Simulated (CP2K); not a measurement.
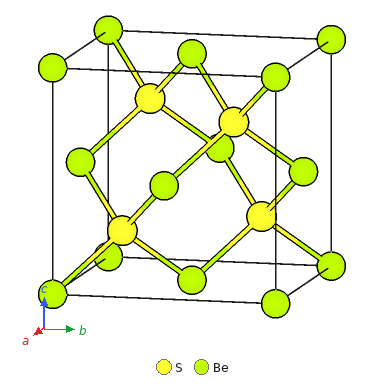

System: BeS, space group F-43m (No. 216). The picture shows the conventional cell.

Structure:
```cif
data_structure
_symmetry_space_group_name_H-M 'P 1'
_symmetry_Int_Tables_number 1
_cell_length_a 3.4295
_cell_length_b 3.4295
_cell_length_c 3.4295
_cell_angle_alpha 60.000
_cell_angle_beta 60.000
_cell_angle_gamma 60.000
_cell_volume 28.52
loop_
_atom_site_label
_atom_site_type_symbol
_atom_site_fract_x
_atom_site_fract_y
_atom_site_fract_z
_atom_site_occupancy
S1 S 0.75000 0.75000 0.75000 1
Be1 Be 0.00000 0.00000 0.00000 1
```

How it was computed, with CP2K 2026.2: DFT in Gaussian orbitals with a plane-wave density, no spin polarisation; energies at scaled volumes of the given cell, shape and fractions fixed, counted from the fit's minimum, third-order Birch-Murnaghan fit. Level: LDA.

- k mesh: 9×9×9
- occupations: Fermi–Dirac
- smearing width: 0.0259 eV
- potentials: GTH PADE with UZH TZVP basis
- density cutoff: 11560 eV
- program settings: ngrids 5, basis sets S TZVP-MOLOPT-PBE-GTH-q6, basis sets Be TZVP-MOLOPT-PBE-GTH-q4, cutoff ry 850 Ry, rel cutoff ry 60 Ry

What does the calculation give for the energy and pressure against volume? The volume takes the values 13.40, 13.69, 13.98, 14.26, 14.55, 14.83, 15.12 Å³/atom.

A third-order Birch–Murnaghan fit gives V0 = 13.99 Å³/atom, B0 = 100 GPa and B′ = 3.8. The energy is 8.30 meV/atom at volume 13.40 Å³/atom and 24.80 meV/atom at 15.12 Å³/atom; the lowest computed point is at volume 13.98 Å³/atom (0.00 meV/atom), and no other minimum shows. The pressure falls from 4.67 GPa at volume 13.40 Å³/atom to −6.65 GPa at 15.12 Å³/atom, and changes sign near 14.00 Å³/atom.

| volume (Å³/atom) | energy (meV/atom) | pressure (GPa) |
| --- | --- | --- |
| 13.40 | 8.30 | 4.67 |
| 13.69 | 2.14 | 2.29 |
| 13.98 | 0.00 | 0.14 |
| 14.26 | 1.54 | −1.82 |
| 14.55 | 6.37 | −3.59 |
| 14.83 | 14.22 | −5.20 |
| 15.12 | 24.80 | −6.65 |

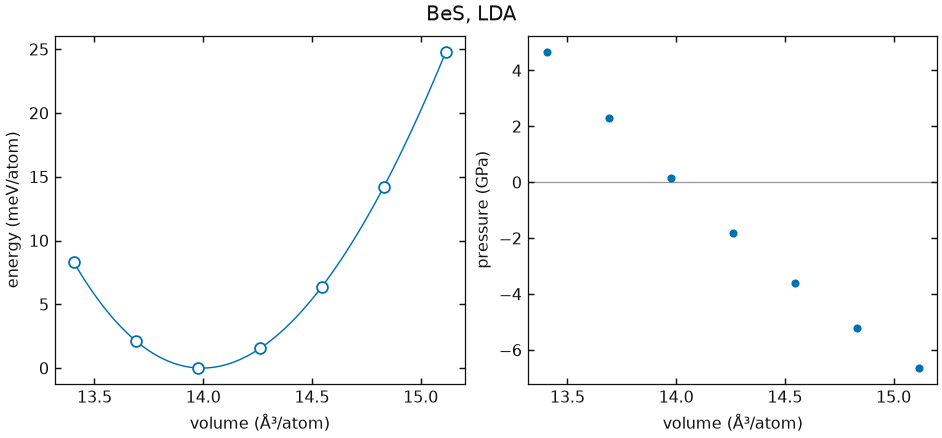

Timing: the LDA equation of state behind this (2 atoms in its input) took 75 s of wall time on one thread of Arm Neoverse V1. The host was shared with other jobs, which can slow a run.
